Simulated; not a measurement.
Run report: C$_{24}$F, geometry relaxation (part 1 of 4)

The run: geometry relaxation of C$_{24}$F (slab, 25 atoms in the cell). Method and program: DFT PBE, scalar-relativistic, plane waves, PAW, PAW set soft_1, spin-polarised.

The structure derives from an entry of the Crystallography Open Database. The input holds or restrains some coordinates. Figures and captions count atoms from 1; the log counts them from 0 in places.

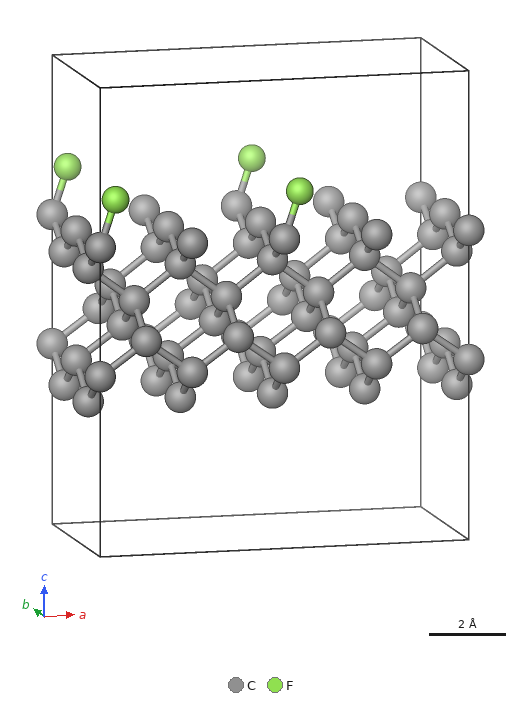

The structure as given in the input (ball-and-stick view of the 2 × 1 repeat of the cell, with the vacuum cut short, seen slightly off an axis). Near neighbours in the crystal (not all of them lie inside the picture): C has 2 C at 1.48 to 1.55 Å; C has 4 C at 1.48 to 1.57 Å; C has 2 C at 1.48 Å and 1 F at 1.34 Å; F has 1 C at 1.34 Å.

**Input file**
```yaml
crystal:
  lattice:
    - [5.0509324483, 0.0, 0.0]
    - [0.0, 5.0509324483, 0.0]
    - [0.0, 0.0, 19.875493353]
  atoms:
    - { symbol: C, position: [0.0, 0.25, 0.201252866] }
    - { symbol: C, position: [0.0, 0.75, 0.201252866] }
    - { symbol: C, position: [0.5, 0.25, 0.201252866] }
    - { symbol: C, position: [0.5, 0.75, 0.201252866] }
    - { symbol: C, position: [0.0, 0.0, 0.2461768903] }
    - { symbol: C, position: [0.0, 0.5, 0.2461768903] }
    - { symbol: C, position: [0.5, 0.0, 0.2461768903] }
    - { symbol: C, position: [0.5, 0.5, 0.2461768903] }
    - { symbol: C, position: [0.25, 0.0, 0.2911009146] }
    - { symbol: C, position: [0.25, 0.5, 0.2911009146] }
    - { symbol: C, position: [0.75, 0.0, 0.2911009146] }
    - { symbol: C, position: [0.75, 0.5, 0.2911009146] }
    - { symbol: C, position: [0.25, 0.25, 0.3350346563] }
    - { symbol: C, position: [0.25, 0.75, 0.3350346563] }
    - { symbol: C, position: [0.75, 0.25, 0.3350346563] }
    - { symbol: C, position: [0.75, 0.75, 0.3350346563] }
    - { symbol: C, position: [0.0, 0.25, 0.3821901768] }
    - { symbol: C, position: [0.0, 0.75, 0.3821901768] }
    - { symbol: C, position: [0.5, 0.25, 0.3821901768] }
    - { symbol: C, position: [0.5, 0.75, 0.3821901768] }
    - { symbol: C, position: [0.0, 0.0, 0.4213980103] }
    - { symbol: C, position: [0.0, 0.5, 0.4213980103] }
    - { symbol: C, position: [0.5, 0.0, 0.4213980103] }
    - { symbol: C, position: [0.5, 0.5, 0.4213980103] }
    - { symbol: F, position: [0.0833333333, 0.0, 0.4851841965], spin: 1.0 }
basis:
  ecutwfc: 420
kpoints:
  mp_grid: { grid: [5, 5, 1] }
hamiltonian:
  xc: pbe
  pseudopotentials: { kind: paw, paw: { folder: soft_1 } }
scf:
  occupations: { method: gaussian, width: 0.05 }
output:
  forces: true
  eigenvalues: true
  populations: true
magnetization:
  spin_polarized: true
relax:
  adjacent_minimum: "off"
  f_tol: 0.025
  max_steps: 16
  constraints:
    - { sites: [0, 1, 2, 3, 4, 5, 6, 7, 8, 9, 10, 11, 12, 13, 14, 15, 16, 17, 18, 19, 20, 21, 22, 23] }
    - { sites: [24], fix: xy }
efield:
  axis: 3
  dipole_correction: true
  ramp_width: 0.04
```

Launched with:
```bash
dft run input.yaml --threads 2 --pin off --max-ram 6144MiB --backend cpu --events-out ev --progress --plain --runs-dir out
```

**Log**
```
Engine: dft, aarch64-unknown-linux-gnu
Pseudopotentials: kind: paw
Pseudopotential: C, paw, valence charge 4, recommended cutoff 420 eV (normal), [file]
Pseudopotential: F, paw, valence charge 7, recommended cutoff 420 eV (normal), [file]
Functional definition: PBE
  parameter kappa = 0.804
  parameter beta = 0.06672455060314922
  exchange = pbe_x(kappa = kappa, mu = beta*pi^2/3)
  correlation = pbe_c(beta = beta)
Crystal: 25 atoms, lattice volume = 507.062 Å³
Basis set: ecut = 420 eV, 9935 PW (Γ), exchange–correlation on 72×72×270 points (8 copies of the dense FFT grid, shifted against one another)
Bands: 77, of which v1, the nominal top of the filled ones, is band 52 counted from 1 (51 counted from 0)
Symmetry: 2 space group operations
k-points: 9 of 25 (time reversal used)
Non-local potential: C, projectors of the file, l = 0: 2, l = 1: 2, l = 2: 1
Non-local potential: F, projectors of the file, l = 0: 2, l = 1: 2, l = 2: 1
PAW form: soft (Blöchl's): semilocal exchange-correlation on the pseudo side does not see the compensation charge
PAW one-centre angular grid: C, 110 points (default); XC on 64 Gauss nodes
PAW one-centre angular grid: F, 110 points (default); XC on 64 Gauss nodes
Initial density: superposition of atomic densities (neutral atoms: chi_scale 0, normalization atom)
Starting moments: Σ|m| = 1 μB on 1 of 25 sites
Initial wavefunctions: pseudopotential atomic-orbital guess
Functional: x = pbe(κ = 0.804, μ = 0.2195149727645171), c = pbe(β = 0.06672455060314922)
```

Timing: the PBE relaxation behind this (25 atoms in its input) took 7.6 min on 2 threads of Arm Neoverse N1, with a peak memory of 1.1 GiB. The host was shared with other jobs. The program was a development build.
